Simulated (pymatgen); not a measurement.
# SiO₂: powder lines of still and of vibrating atoms

SiO₂, tetragonal, space group P4/mcc (No. 124), with a = 8.499 Å and c = 13.976 Å (computed by DFT). The lines were computed for Cu Kα radiation (1.5418 Å) by kinematic theory, once with the atoms at rest and then with B factors that average 1.50 Å², 2.99 Å² and 5.98 Å². Each pattern is scaled to its strongest line; the right panel compares each line with its height for atoms at rest, relative to the line at the lowest angle.

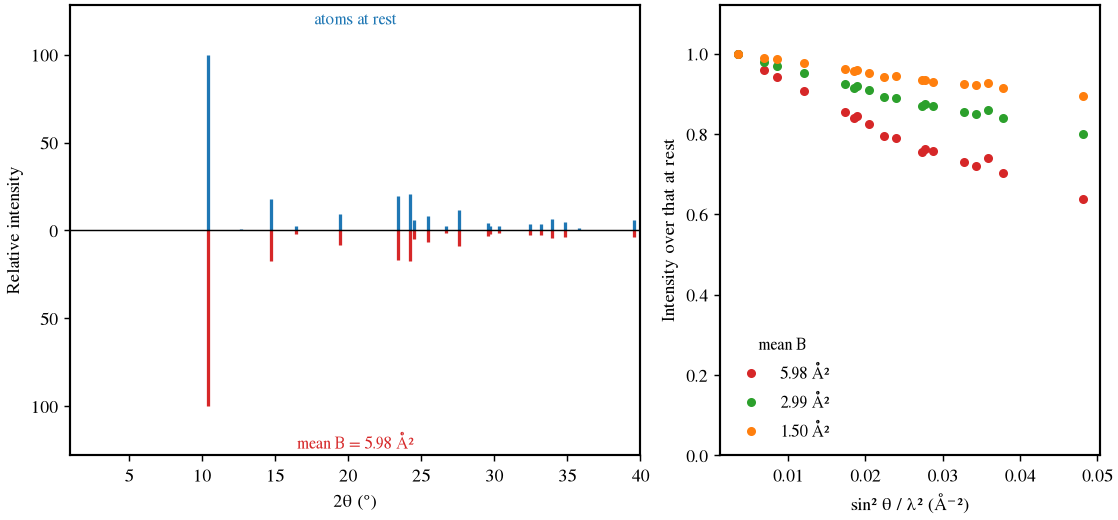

Thermal motion leaves every line where it is and weakens it by exp(−2B sin² θ/λ²), the more the higher the angle. (224) at 39.56°, the line at the highest angle that all runs share, keeps 64 % of its intensity when B averages 5.98 Å², measured against (100) at 10.41°. The formula with that mean B gives 59 %. The difference comes from the atoms' unlike B factors, which weigh differently in each line. SiO₂ normally takes another structure (P3₁21).

Run times and hardware (pymatgen, X-ray powder pattern, SiO2):

| hardware | runs | wall time |
| --- | --- | --- |
| 1 thread of Arm Neoverse N1, overloaded host | 1 | 10 s |
| 1 thread of Arm Neoverse N1, shared host | 3 | 5.3 to 8.3 s each |
